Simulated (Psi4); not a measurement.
**CH3F (fluoromethane) at wB97X/def2-TZVPP**

What is the energy change on altering one bond length of CH3F (fluoromethane) at wB97X/def2-TZVPP? 

The results are computed with Psi4 1.11.

3 further runs of the same task are left out: 1 that didn't finish, 2 set aside as unsound or not needed.

**Experimental background.**

From NIST CCCBDB, for the gas: dipole moment 1.85 D.

The results are compared with them further down.

### Step 1. The structure to begin with

CH3F: 5 atoms, total charge 0, spin state singlet. As SMILES, `CF`. Geometry: relaxed at PBE0-D4/def2-TZVP.

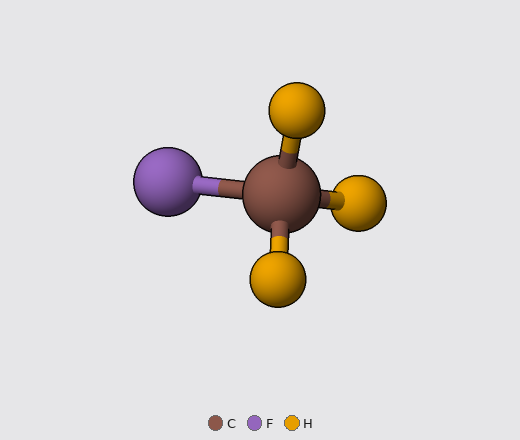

Viewed from a chosen angle; carbon brown, fluorine purple, hydrogen amber.

### Step 2. Energy and forces at wB97X/def2-TZVPP

input.json reads:

```json
{
 "schema_name": "qcschema_input",
 "schema_version": 1,
 "molecule": {
  "schema_name": "qcschema_molecule",
  "schema_version": 2,
  "symbols": ["C", "F", "H", "H", "H"],
  "geometry": [-0.09580911, 0.06217199, 0.01473986, 2.06754935, -1.34265041, -0.31860782, -1.73609139, -1.18466931, -0.10960412, -0.1980433, 1.504222, -1.45886857, -0.03741658, 0.96092573, 1.87215167],
  "molecular_charge": 0,
  "molecular_multiplicity": 1,
  "fix_symmetry": "c1"
 },
 "driver": "gradient",
 "model": {
  "method": "wb97x",
  "basis": "def2-TZVPP"
 },
 "keywords": {
  "reference": "rks",
  "puream": true,
  "e_convergence": 1e-09,
  "d_convergence": 1e-08,
  "scf_type": "pk",
  "dft_radial_points": 99,
  "dft_spherical_points": 590,
  "scf_properties": ["DIPOLE", "QUADRUPOLE", "MAYER_INDICES"]
 }
}
```

On the command line:

```console
$ psi4 --qcschema input.json -n 1 --memory 1600MB
```

stdout:

```text
[...]
                   'protocols': {'error_correction': {'default_policy': True, 'policies': None},
                                 'native_files': 'none',
[...]
  Running in c1 symmetry.
[...]
  Nuclear repulsion =   37.451250130287569
[...]
  Multiplicity = 1
[...]
  Nalpha       = 9
  Nbeta        = 9
[...]
    Number of basis functions: 104
[...]
   @RKS iter   1:  -139.71597438249955   -4.85119e-01   3.37756e-03 DIIS/ADIIS
[...]
   @RKS iter   9:  -139.76870027780862   -4.73221e-11   5.75084e-09 DIIS
[...]
    Orbital Energies [Eh]
    ---------------------
    Doubly Occupied:
       1A    -24.718616     2A    -10.326765     3A     -1.315570
       4A     -0.826945     5A     -0.599956     6A     -0.597730
       7A     -0.597713     8A     -0.453607     9A     -0.453594
[...]
  @RKS Final Energy:  -139.76870027780862
   => Energetics <=
    Nuclear Repulsion Energy =             37.4512501302875691
    One-Electron Energy =                -266.6629342281032677
    Two-Electron Energy =                 101.4465052650202495
    DFT Exchange-Correlation Energy =     -12.0035214450131900
    Empirical Dispersion Energy =           0.0000000000000000
    VV10 Nonlocal Energy =                  0.0000000000000000
    Total Energy =                       -139.7687002778086196
[...]
 Multipole Moments:
 ------------------------------------------------------------------------------------
     Multipole            Electronic (a.u.)      Nuclear  (a.u.)        Total (a.u.)
 ------------------------------------------------------------------------------------
 L = 1.  Multiply by 2.5417464519 to convert [e a0] to [Debye]
 Dipole X            :          2.4633904           -3.0609235           -0.5975331
 Dipole Y            :         -1.5998372            1.9878344            0.3879972
 Dipole Z            :         -0.3795562            0.4716312            0.0920750
 Magnitude           :                                                    0.7183770
 L = 2.  Multiply by 1.3450342976 to convert [e a0^2] to [Debye ang]
 Quadrupole XX       :        -36.7248417           27.7712338           -8.9536079
 Quadrupole XY       :         14.4190181          -14.3278235            0.0911946
[...]
  -Total Gradient:
     Atom            X                  Y                   Z
    ------   -----------------  -----------------  -----------------
       1        0.004393635840    -0.002933493809    -0.000667002736
       2       -0.003163146807     0.002054540723     0.000490785273
       3       -0.001008239897    -0.000624058702    -0.000058761460
       4       -0.000173569561     0.000917717369    -0.000844065358
       5       -0.000069820477     0.000580914095     0.001084290368
[...]
```

The result, in JSON:

```text
{
 "driver": "gradient",
 "model": {
  "method": "wb97x",
  "basis": "def2-TZVPP"
 },
 "success": true,
 "return_result": [0.004393635839590876, -0.0029334938093450932, -0.000667002735547588, -0.003163146807293682, 0.0020545407228129003, 0.0004907852730339016, -0.001008239896969465, -0.0006240587023591954, -5.876145984989173e-05, -0.00017356956065938366, 0.000917717368944096, -0.0008440653578556945, -6.982047673641766e-05, 0.000580914095396387, 0.001084290367586449],
 "properties": {
  "calcinfo_nbasis": 104,
  "calcinfo_nmo": 104,
  "calcinfo_nalpha": 9,
  "calcinfo_nbeta": 9,
  "calcinfo_natom": 5,
  "nuclear_repulsion_energy": 37.45125013028757,
  "return_energy": -139.76870027780862,
  "return_gradient": [0.004393635839590876, -0.0029334938093450932, -0.000667002735547588, -0.003163146807293682, 0.0020545407228129003, 0.0004907852730339016, -0.001008239896969465, -0.0006240587023591954, -5.876145984989173e-05, -0.00017356956065938366, 0.000917717368944096, -0.0008440653578556945, -6.982047673641766e-05, 0.000580914095396387, 0.001084290367586449],
  "scf_one_electron_energy": -266.66293422810327,
  "scf_two_electron_energy": 101.44650526502025,
  "scf_xc_energy": -12.00352144501319,
  "scf_dipole_moment": [-0.597533110927615, 0.38799723374120965, 0.09207496603104154],
  "scf_total_energy": -139.76870027780862,
  "scf_total_gradient": [0.004393635839590876, -0.0029334938093450932, -0.000667002735547588, -0.003163146807293682, 0.0020545407228129003, 0.0004907852730339016, -0.001008239896969465, -0.0006240587023591954, -5.876145984989173e-05, -0.00017356956065938366, 0.000917717368944096, -0.0008440653578556945, -6.982047673641766e-05, 0.000580914095396387, 0.001084290367586449],
  "scf_iterations": 9
 }
}
```

Run time: 50 s. Hardware: 1 thread of Intel Xeon Platinum 8259CL at 2.50GHz (Skylake/Cascade Lake), shared host; peak memory 0.75 GiB.

### Step 3. The distorted shape, same level

job.py reads:

```python
import psi4

psi4.set_memory(1600000000)
psi4.set_num_threads(1)
psi4.set_output_file('run.log', False)

m = psi4.geometry("""
C     -0.034471    -0.196017     0.241726
F      1.110329    -0.939417     0.065326
H     -0.902471    -0.855817     0.175926
H     -0.104800     0.796000    -0.772000
H     -0.003571     0.279583     1.224626
units angstrom
symmetry c1
""")

psi4.set_options({
    'basis': 'def2-TZVPP',
    'puream': True,
    'e_convergence': 1e-09,
    'd_convergence': 1e-08,
    'scf_type': 'pk',
    'dft_radial_points': 99,
    'dft_spherical_points': 590,
})

energy_value, wavefunction = psi4.gradient('wb97x', return_wfn=True)
psi4.oeprop(wavefunction, 'MAYER_INDICES', 'DIPOLE', 'MULLIKEN_CHARGES')
print('gradient / Eh bohr^-1')
print(energy_value.np.round(6))
print(f'energy = {wavefunction.energy():.10f} Eh')
```

On the command line:

```console
$ python job.py
```

run.log:

```text
[...]
  Running in c1 symmetry.
[...]
  Nuclear repulsion =   36.431437655042977
[...]
  Multiplicity = 1
[...]
  Nalpha       = 9
  Nbeta        = 9
[...]
    Number of basis functions: 104
[...]
   @RKS iter   1:  -139.67647640844177   -5.67631e-01   3.30499e-03 ADIIS/DIIS
[...]
   @RKS iter  10:  -139.73039296872153   -1.84457e-11   6.79983e-09 DIIS
[...]
    Orbital Energies [Eh]
    ---------------------
    Doubly Occupied:
       1A    -24.728649     2A    -10.358681     3A     -1.323416
       4A     -0.813950     5A     -0.606668     6A     -0.604089
       7A     -0.574258     8A     -0.460021     9A     -0.430583
[...]
  @RKS Final Energy:  -139.73039296872153
   => Energetics <=
    Nuclear Repulsion Energy =             36.4314376550429770
    One-Electron Energy =                -264.5758169749465765
    Two-Electron Energy =                 100.3409214092636006
    DFT Exchange-Correlation Energy =     -11.9269350580815168
    Empirical Dispersion Energy =           0.0000000000000000
    VV10 Nonlocal Energy =                  0.0000000000000000
    Total Energy =                       -139.7303929687215316
[...]
  -Total Gradient:
     Atom            X                  Y                   Z
    ------   -----------------  -----------------  -----------------
       1        0.000662797701    -0.051476840242     0.055092544375
       2        0.005386113816    -0.005150208999     0.000962838153
       3       -0.001224144817    -0.003648824410     0.005108868328
       4       -0.003551945695     0.063996899472    -0.066239731236
       5       -0.001284506035    -0.003709872197     0.005073468855
[...]
 Multipole Moments:
 ------------------------------------------------------------------------------------
     Multipole            Electronic (a.u.)      Nuclear  (a.u.)        Total (a.u.)
 ------------------------------------------------------------------------------------
 L = 1.  Multiply by 2.5417464519 to convert [e a0] to [Debye]
 Dipole X            :          2.5065939           -3.0752392           -0.5686453
 Dipole Y            :         -1.9039206            2.1897627            0.2858421
 Dipole Z            :         -0.0873599            0.2652844            0.1779246
 Magnitude           :                                                    0.6608482
[...]
  Mulliken Charges: (a.u.)
   Center  Symbol    Alpha    Beta     Spin     Total
       1     C     3.02414  3.02414  0.00000 -0.04829
       2     F     4.61484  4.61484  0.00000 -0.22968
       3     H     0.44323  0.44323  0.00000  0.11355
       4     H     0.47455  0.47455  0.00000  0.05089
       5     H     0.44323  0.44323  0.00000  0.11353
   Total alpha =  9.00000, Total beta =  9.00000, Total charge = -0.00000
  Mayer Bond Indices:
[...]
```

Standard output:

```text
Memory set to   1.490 GiB by Python driver.
  Threads set to 1 by Python driver.
gradient / Eh bohr^-1
[[ 0.000663 -0.051477  0.055093]
 [ 0.005386 -0.00515   0.000963]
 [-0.001224 -0.003649  0.005109]
 [-0.003552  0.063997 -0.06624 ]
 [-0.001285 -0.00371   0.005073]]
energy = -139.7303929687 Eh
```

Run time: 49 s. Hardware: 1 thread of Intel Xeon Platinum 8259CL at 2.50GHz (Skylake/Cascade Lake), shared host; peak memory 0.74 GiB.

### Step 4. Outcome

At wB97X/def2-TZVPP:

```
                                                         quantity          value
                                        first shape: total energy  -139.76870 Eh
                                       first shape: dipole moment         1.83 D
                                         first shape: HOMO energy      -12.34 eV
                                         first shape: LUMO energy        3.83 eV
                                       first shape: HOMO–LUMO gap       16.18 eV
                            first shape: largest force on an atom     0.274 eV/Å
                                    distorted shape: total energy  -139.73039 Eh
                                   distorted shape: dipole moment         1.68 D
                                     distorted shape: HOMO energy      -11.72 eV
                                     distorted shape: LUMO energy        2.89 eV
                                   distorted shape: HOMO–LUMO gap       14.61 eV
                        distorted shape: largest force on an atom     4.740 eV/Å
energy change with the C1–H4 bond stretched from 1.092 to 1.420 Å       1.042 eV
```

In words: With the C1–H4 bond stretched from 1.092 to 1.420 Å the energy rises by 1.04 eV (24 kcal/mol). The first shape isn't relaxed at this level, so the change isn't measured from a minimum. The largest force (first shape) is 0.27 eV/Å: the shape isn't a stationary point for this species at this level. The measured dipole moment is 1.85 D (NIST CCCBDB); the computed value is 0.02 D (1.3 %) too low. Mulliken charges (distorted shape) run from -0.23 on F2 to +0.11 on H3.
